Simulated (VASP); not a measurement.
# Electron bands of InSe, by element

InSe (space group R3m, No. 160), with a = 4.000 Å and c = 25.320 Å. Computed with r²SCAN in VASP (a plane-wave cutoff of 300 eV and 4 × 4 × 4 k-points). The size of the dots shows how much of each state lies on each element, as shares of the weight projected on atoms.

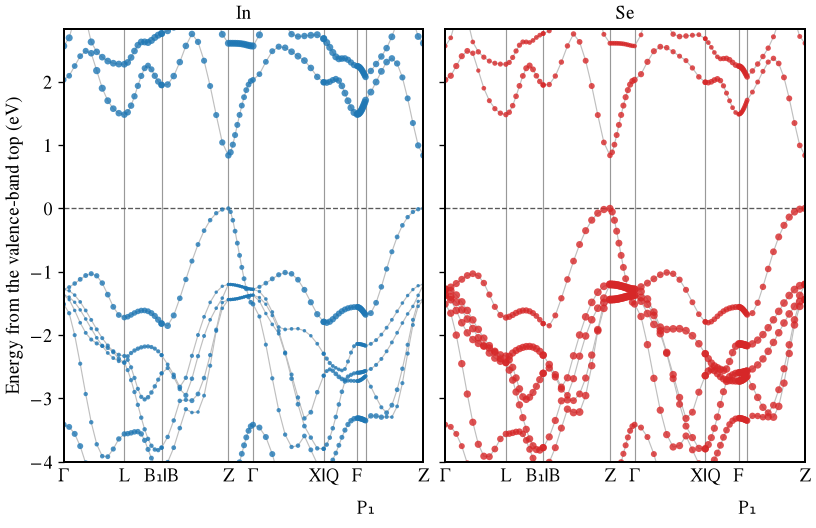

At the valence-band top, at Z, 74 % of the weight lies on Se and 26 % on In. At the conduction-band bottom, at Z, 57 % of the weight lies on In and 43 % on Se. Both band edges lie at Z on this path. The smallest gap on the path, 0.84 eV, is a vertical one to within 0.01 eV. No spin–orbit coupling is included, which for In changes the bands noticeably.

Measured cost: 3.4 min on 8 MPI ranks of AMD EPYC 9R45 (Zen 5), shared host (VASP, SCF and bands, r2SCAN, InSe, 4 atoms, k-mesh 4×4×4, cutoff 300 eV).
